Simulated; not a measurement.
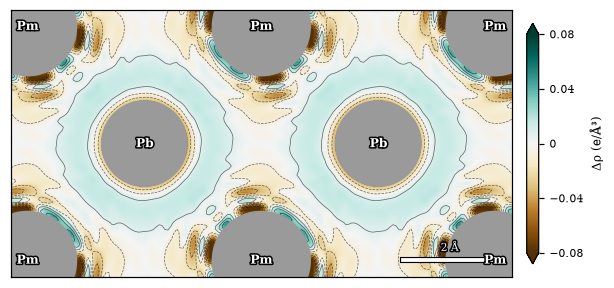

The picture shows: Pm₃Pb. Bonding charge density, ρ(crystal) − Σ ρ(neutral atoms): a map on the (010) plane of the conventional cell, with grey discs over the atomic cores. Cores are masked to 1.0 Å (Pm) and 0.9 Å (Pb).

Space group Pm-3m; spin-polarised. Net moment 15.6 μB in the 4-atom cell of the calculation; other magnetic orders weren't tried. The f shell is treated without a Hubbard term, which puts its levels too near the Fermi level and can give the wrong valence. The cell comes from a database of computed structures, not from a measurement.

The calculation used DFT PBEsol, scalar-relativistic, plane waves, PAW.

In a PAW calculation such maps are meaningful between the atoms, not at the nuclei.

```
Pm Pb
1.0
     4.94406    0.00000    0.00000
     0.00000    4.94406    0.00000
     0.00000    0.00000    4.94406
Pm Pb
3 1
Direct
  0.00000 0.50000 0.50000
  0.50000 0.50000 0.00000
  0.50000 0.00000 0.50000
  0.00000 0.00000 0.00000
```

Question: Describe the bonding charge.

Answer: Pm–Pm (3.50 Å): Δρ is −0.02 e/Å³ at the midpoint (this contact isn't in the plane drawn).
- Pb–Pm (3.50 Å): Δρ is +0.007 e/Å³ at the midpoint.
- Over the whole cell, outside the masked cores, the largest gain lies at the edge of the masked core of Pm, and the largest loss lies there too, in other directions.
- The rearranged charge, half the integral of |Δρ|, is about 0.36 e an atom.
- Bader charges: Pm +0.54 and Pb −1.62 e. Among metals such charges hang on how the charge between the atoms is shared out.

The SCF state may not be the lowest one: other magnetic or orbital orders weren't excluded.

Time and hardware: the run behind this (4 atoms in its input) took 21 min of wall time on 2 threads of Arm Neoverse N1, with a peak memory of 3.4 GiB. The command was `dft run input.yaml --threads 2 --pin off --max-ram 4096MiB --backend cpu --events-out ev --progress --plain --runs-dir out`. The host was shared with other jobs. The program was a development build.
